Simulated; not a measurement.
# Molecular dynamics, with input and output: C13H28MoO3 (part 1 of 4)

System: C13H28MoO3 (Mo(CH)(OtBu)3).
Method: RKS revPBE-d3bjatm/def2-SVP.

The geometry comes from this level: PBE-D4/def2-SVP. Figures and captions count atoms from 1; the log counts them from 0 in places.

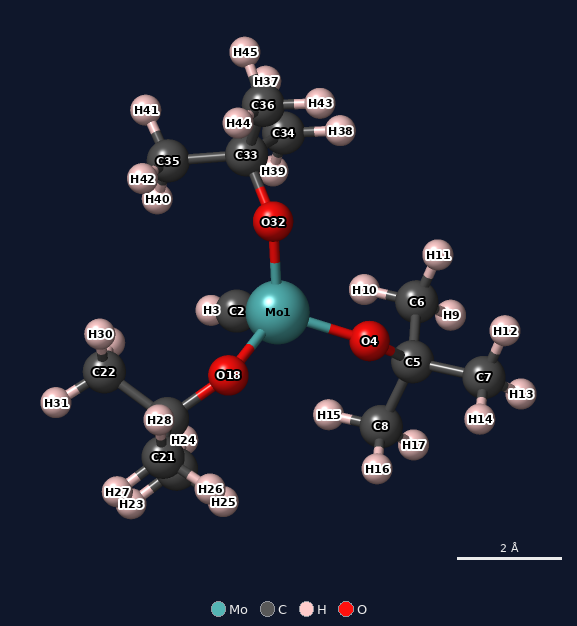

Figure 1. The structure as given in the input (ball-and-stick view, seen at a tilt; atoms are numbered from 1 in the order of the input). Sticks mark near contacts. Bond lengths as drawn: C–C 1.53 Å, C–H 1.10 to 1.11 Å, C–Mo 1.75 Å, C–O 1.44 Å and Mo–O 1.88 Å.

**The input**
```yaml
crystal:
  periodic: [false, false, false]
  atoms:
    - {symbol: Mo, position_ang: [0.026620, 0.019037, -0.291963]}
    - {symbol: C, position_ang: [-0.070547, -0.003771, 1.451367]}
    - {symbol: H, position_ang: [-0.132229, -0.018068, 2.552815]}
    - {symbol: O, position_ang: [1.606511, 0.940485, -0.737853]}
    - {symbol: C, position_ang: [2.693824, 1.607210, -0.060186]}
    - {symbol: C, position_ang: [3.408475, 0.594124, 0.842179]}
    - {symbol: C, position_ang: [3.623851, 2.113702, -1.170688]}
    - {symbol: C, position_ang: [2.122119, 2.771071, 0.758554]}
    - {symbol: H, position_ang: [4.268355, 1.062470, 1.362940]}
    - {symbol: H, position_ang: [2.704348, 0.201655, 1.603272]}
    - {symbol: H, position_ang: [3.784552, -0.258635, 0.241528]}
    - {symbol: H, position_ang: [3.993184, 1.264964, -1.779848]}
    - {symbol: H, position_ang: [4.497268, 2.646409, -0.742754]}
    - {symbol: H, position_ang: [3.080517, 2.809679, -1.840200]}
    - {symbol: H, position_ang: [1.410985, 2.386705, 1.517431]}
    - {symbol: H, position_ang: [1.580165, 3.477215, 0.097416]}
    - {symbol: H, position_ang: [2.929096, 3.326737, 1.278237]}
    - {symbol: O, position_ang: [-1.510877, 0.911218, -0.910953]}
    - {symbol: C, position_ang: [-2.710676, 1.500842, -0.364823]}
    - {symbol: C, position_ang: [-2.319375, 2.605377, 0.623730]}
    - {symbol: C, position_ang: [-3.471442, 2.077143, -1.566494]}
    - {symbol: C, position_ang: [-3.522136, 0.398926, 0.328478]}
    - {symbol: H, position_ang: [-3.219646, 3.091740, 1.051271]}
    - {symbol: H, position_ang: [-1.719921, 2.178561, 1.452848]}
    - {symbol: H, position_ang: [-1.710088, 3.379997, 0.115482]}
    - {symbol: H, position_ang: [-2.854832, 2.840442, -2.081517]}
    - {symbol: H, position_ang: [-4.420718, 2.550632, -1.243424]}
    - {symbol: H, position_ang: [-3.707655, 1.274806, -2.293381]}
    - {symbol: H, position_ang: [-2.936481, -0.035382, 1.163881]}
    - {symbol: H, position_ang: [-3.761340, -0.411730, -0.389280]}
    - {symbol: H, position_ang: [-4.473504, 0.799231, 0.734211]}
    - {symbol: O, position_ang: [0.073035, -1.776790, -0.854700]}
    - {symbol: C, position_ang: [0.060148, -3.092290, -0.258443]}
    - {symbol: C, position_ang: [1.292359, -3.234989, 0.643282]}
    - {symbol: C, position_ang: [-1.235566, -3.258404, 0.544601]}
    - {symbol: C, position_ang: [0.114595, -4.078251, -1.432787]}
    - {symbol: H, position_ang: [1.335469, -4.243737, 1.101919]}
    - {symbol: H, position_ang: [2.219682, -3.076981, 0.056418]}
    - {symbol: H, position_ang: [1.258387, -2.478876, 1.453355]}
    - {symbol: H, position_ang: [-1.278354, -2.503534, 1.355313]}
    - {symbol: H, position_ang: [-1.295749, -4.268681, 0.997873]}
    - {symbol: H, position_ang: [-2.117359, -3.115662, -0.112228]}
    - {symbol: H, position_ang: [1.034372, -3.916128, -2.028977]}
    - {symbol: H, position_ang: [-0.759447, -3.932456, -2.098074]}
    - {symbol: H, position_ang: [0.110077, -5.126030, -1.069861]}
basis:
  gaussian: {orbitals: def2-SVP}
hamiltonian: {xc: {name: revPBE}, dispersion: d3bjatm}
md: {timestep: 2 fs, n_steps: 15, ensemble: nvt_langevin, temperature: 300, initial_velocities: maxwell_boltzmann, friction: 0.01, seed: 930}
scf: {omitted_lower_state_checks: [starts]}
```

Hardware: 2 CPU threads and a GPU, shared host.

Launch command:
```bash
dft run in.yaml --threads 2 --pin off --events-out ev --progress --plain --max-ram 32768MiB --backend cuda --devices 0, --max-vram 18GiB
```

**The program's output**
```
Functional definition: revPBE
  name "revPBE"
  cite "Zhang & Yang, Phys. Rev. Lett. 80, 890 (1998) doi:10.1103/PhysRevLett.80.890"
  cite "Perdew, Burke & Ernzerhof, Phys. Rev. Lett. 77, 3865 (1996) doi:10.1103/PhysRevLett.77.3865"
  parameter kappa = 1.245
  parameter beta = 0.06672455060314922
  exchange = pbe_x(kappa = kappa, mu = beta*pi^2/3)
  correlation = pbe_c(beta = beta)
these checks for a lower state are left out or cut short: starts
4410 factors; their error is unknown
mean field evaluation 1: about -21870.1170 eV, gradient 1.5e2 eV
mean field evaluation 2: about -21665.5613 eV, gradient 3.1e2 eV
mean field evaluation 4: about -21912.9390 eV, gradient 5.0e1 eV
mean field evaluation 8: about -21918.7920 eV, gradient 8.4e0 eV
mean field evaluation 16: about -21918.7654 eV, gradient 4.4e-2 eV
mean field -21918.76539662 eV, -805.4997712531 hartree, gradient 1.3e-5 eV, S^2 0.000000; 0 other end points of the search recorded, 0 dependent functions left out
the calculation of the forces begins
reference -21918.76548805 eV, -805.4997746129 hartree; 72, 72 occupied and 323, 323 virtual orbitals, 4410 factors
md step     0: t =     0.00 fs  T =   293.3 K  F+E_penalty+E_count = -21922.16104714 eV  E_kin = 1.706232 eV  (40 SCF iters)
these checks for a lower state are left out or cut short: starts, cluster_reference, orbital_swaps, neighbouring_geometries, increment
4410 factors; their error is unknown
mean field evaluation 32: about -21918.1159 eV, gradient 2.8e-3 eV
mean field -21918.11593995 eV, -805.4759041604 hartree, gradient 1.2e-5 eV, S^2 0.000000; 0 other end points of the search recorded, 0 dependent functions left out
[... from here on the field's lines of each further geometry are left out, up to the last ...]
md step     1: t =     2.00 fs  T =   196.8 K  F+E_penalty+E_count = -21921.50675294 eV  E_kin = 1.144862 eV  (38 SCF iters, 37 dispersion substeps)
md step     2: t =     4.00 fs  T =   160.3 K  F+E_penalty+E_count = -21921.34081143 eV  E_kin = 0.932236 eV  (37 SCF iters, 37 dispersion substeps)
md step     3: t =     6.00 fs  T =   148.8 K  F+E_penalty+E_count = -21921.19800581 eV  E_kin = 0.865683 eV  (37 SCF iters, 37 dispersion substeps)
md step     4: t =     8.00 fs  T =   109.0 K  F+E_penalty+E_count = -21920.83416626 eV  E_kin = 0.634239 eV  (38 SCF iters, 37 dispersion substeps)
md step     5: t =    10.00 fs  T =   194.7 K  F+E_penalty+E_count = -21921.47622112 eV  E_kin = 1.132642 eV  (38 SCF iters, 37 dispersion substeps)
md step     6: t =    12.00 fs  T =   186.6 K  F+E_penalty+E_count = -21921.37349296 eV  E_kin = 1.085132 eV  (38 SCF iters, 37 dispersion substeps)
md step     7: t =    14.00 fs  T =   197.4 K  F+E_penalty+E_count = -21921.32287345 eV  E_kin = 1.148455 eV  (38 SCF iters, 37 dispersion substeps)
md step     8: t =    16.00 fs  T =   188.4 K  F+E_penalty+E_count = -21921.39420727 eV  E_kin = 1.096123 eV  (38 SCF iters, 37 dispersion substeps)
md step     9: t =    18.00 fs  T =   135.8 K  F+E_penalty+E_count = -21920.93009770 eV  E_kin = 0.790119 eV  (36 SCF iters, 37 dispersion substeps)
md step    10: t =    20.00 fs  T =   157.9 K  F+E_penalty+E_count = -21921.11340343 eV  E_kin = 0.918380 eV  (37 SCF iters, 37 dispersion substeps)
md step    11: t =    22.00 fs  T =   166.4 K  F+E_penalty+E_count = -21921.11697502 eV  E_kin = 0.967665 eV  (36 SCF iters, 37 dispersion substeps)
md step    12: t =    24.00 fs  T =   148.5 K  F+E_penalty+E_count = -21920.98893273 eV  E_kin = 0.863804 eV  (36 SCF iters, 37 dispersion substeps)
md step    13: t =    26.00 fs  T =   170.6 K  F+E_penalty+E_count = -21921.13916731 eV  E_kin = 0.992039 eV  (38 SCF iters, 37 dispersion substeps)
md step    14: t =    28.00 fs  T =   136.6 K  F+E_penalty+E_count = -21920.82582674 eV  E_kin = 0.794445 eV  (38 SCF iters, 37 dispersion substeps)
the calculation of the forces begins
reference -21917.60558807 eV, -805.4571490751 hartree; 72, 72 occupied and 323, 323 virtual orbitals, 4410 factors
these checks for a lower state are left out or cut short: starts
4410 factors; their error is unknown
mean field -21917.60549701 eV, -805.4571457284 hartree, gradient 2.6e-5 eV, S^2 0.000000; 0 other end points of the search recorded, 0 dependent functions left out
the calculation of the forces begins
reference -21917.60558807 eV, -805.4571490750 hartree; 72, 72 occupied and 323, 323 virtual orbitals, 4410 factors
md step    15: t =    30.00 fs  T =   143.2 K  F+E_penalty+E_count = -21920.93852255 eV  E_kin = 0.832667 eV  (17 SCF iters, 37 dispersion substeps)
```

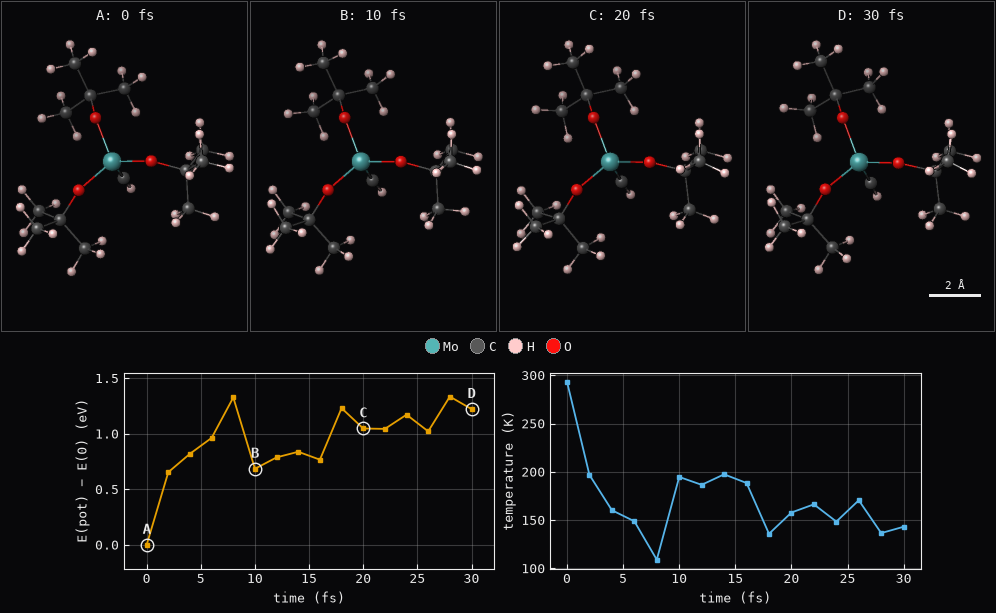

Figure 2. Frames of the molecular dynamics (ball-and-stick, seen at a tilt) above the curves, on which the letters mark them. The trajectory kept here has 16 frames over 30 fs. The temperature starts at 293 K, ranges from 109 to 293 K and averages 156 K over the second half. The potential energy ends 1.223 eV above its first value. After an unweighted best fit of the last frame on the first, the root-mean-square displacement is 0.19 Å, and H13 has moved furthest (0.48 Å).

```
Total energy: -21920.93861362 eV, -805.5796355047 hartree
Atom 0 at     0.022292     0.040901    -0.290429 Å, force     0.814878     0.420278    -1.474320 eV/Å
Atom 1 at    -0.143052     0.195184     1.414574 Å, force    -0.365780    -0.563147     1.277649 eV/Å
Atom 2 at    -0.293529     0.275144     2.502042 Å, force     0.101113     0.033838     0.100765 eV/Å
Atom 3 at     1.584700     1.029930    -0.678423 Å, force     0.407059     0.205306     0.180910 eV/Å
Atom 4 at     2.746781     1.695321     0.003212 Å, force    -1.330402    -0.062184    -0.192520 eV/Å
Atom 5 at     3.400278     0.670625     0.876472 Å, force     0.961048    -0.824333     0.663920 eV/Å
Atom 6 at     3.581241     2.153942    -1.182076 Å, force     0.316459     1.462339     0.111966 eV/Å
Atom 7 at     2.230225     2.823559     0.922319 Å, force    -2.354596     0.233812    -1.621501 eV/Å
Atom 8 at     4.229856     1.166563     1.432075 Å, force    -0.089418    -0.200494     0.051558 eV/Å
Atom 9 at     2.667703     0.264715     1.606526 Å, force     0.091432     0.111948    -0.015071 eV/Å
Atom 10 at     3.847852    -0.198438     0.336529 Å, force    -0.216552     0.259888    -0.109239 eV/Å
Atom 11 at     4.177108     1.334160    -1.578949 Å, force     0.067457    -0.477514    -0.536534 eV/Å
Atom 12 at     4.293074     2.999600    -0.987792 Å, force    -0.125030    -0.391474     0.496903 eV/Å
Atom 13 at     2.890999     2.607779    -1.916849 Å, force    -0.014107    -0.370764    -0.302441 eV/Å
Atom 14 at     1.372917     2.422884     1.521451 Å, force     0.487741    -0.041337     0.065543 eV/Å
Atom 15 at     1.726744     3.649021     0.315345 Å, force     0.643171    -0.549191     0.328323 eV/Å
Atom 16 at     2.972650     3.259879     1.562535 Å, force     0.904937     0.342534     0.624547 eV/Å
Atom 17 at    -1.493600     0.902837    -1.008162 Å, force     0.064128    -0.112161     0.825644 eV/Å
Atom 18 at    -2.697266     1.470501    -0.389099 Å, force     0.530343    -0.832169     0.035290 eV/Å
Atom 19 at    -2.333394     2.509348     0.677040 Å, force     0.168090     1.573962     0.591466 eV/Å
Atom 20 at    -3.414137     2.001811    -1.649161 Å, force     1.097620     0.317911     0.926246 eV/Å
Atom 21 at    -3.520101     0.353286     0.321332 Å, force    -0.230810     1.075019     0.715241 eV/Å
Atom 22 at    -3.255627     2.885720     1.197538 Å, force     0.062973    -0.167238    -0.434467 eV/Å
Atom 23 at    -1.750530     2.063702     1.561742 Å, force    -0.167612     0.446260    -1.341174 eV/Å
Atom 24 at    -1.853297     3.477876     0.237473 Å, force    -0.241739    -1.509711     0.604018 eV/Å
Atom 25 at    -2.781847     2.825852    -2.081773 Å, force    -0.488425    -0.378737     0.103952 eV/Å
Atom 26 at    -4.360158     2.371090    -1.272947 Å, force    -1.018147     0.376663    -0.456473 eV/Å
Atom 27 at    -3.460936     1.152600    -2.352571 Å, force    -0.403347     0.155409    -0.140331 eV/Å
Atom 28 at    -3.115615    -0.012416     1.283296 Å, force     0.705371     0.037235    -0.162537 eV/Å
Atom 29 at    -3.711637    -0.497226    -0.302998 Å, force    -0.171051    -0.899285    -0.853830 eV/Å
Atom 30 at    -4.488814     0.771065     0.664524 Å, force    -0.198141     0.097113    -0.379549 eV/Å
Atom 31 at     0.109933    -1.771248    -0.870702 Å, force    -0.452621    -0.826459     0.539709 eV/Å
Atom 32 at     0.038806    -3.130665    -0.302992 Å, force    -0.026469    -0.508092    -1.002612 eV/Å
Atom 33 at     1.258311    -3.303195     0.578497 Å, force     0.457431    -0.972170    -0.288773 eV/Å
Atom 34 at    -1.286684    -3.394850     0.458236 Å, force     0.103912    -0.093755     1.214602 eV/Å
Atom 35 at     0.173564    -4.156471    -1.511484 Å, force    -0.642746     0.964169     1.707311 eV/Å
Atom 36 at     1.302443    -4.241365     1.154631 Å, force    -0.309724    -0.625117    -0.316113 eV/Å
Atom 37 at     2.146550    -3.305424    -0.086430 Å, force     0.180239     0.444425     0.419478 eV/Å
Atom 38 at     1.276471    -2.597465     1.384022 Å, force     0.275498     1.443535     0.562432 eV/Å
Atom 39 at    -1.518177    -2.525313     1.146990 Å, force    -0.002223    -0.357297    -0.695903 eV/Å
Atom 40 at    -1.202520    -4.279377     1.191968 Å, force     0.114223     0.720763    -1.005756 eV/Å
Atom 41 at    -2.127472    -3.622968    -0.233868 Å, force     0.043788     0.316555     0.156553 eV/Å
Atom 42 at     1.097654    -4.038654    -2.048764 Å, force     0.965031     0.216226    -0.442985 eV/Å
Atom 43 at    -0.653193    -4.052824    -2.195788 Å, force    -0.780953     0.188098    -0.654338 eV/Å
Atom 44 at     0.123167    -5.150158    -1.069276 Å, force     0.065951    -0.680657     0.122443 eV/Å
Dipole moment:    -0.035005    -0.027720     0.369787 e Å
Checks for a lower state left out: starts
```

Cost: the run behind this (45 atoms in its input) took 89 s on one NVIDIA H100 GPU, with 2 threads of AMD EPYC 7R13. The machine and GPU were shared, and the program was a development build.
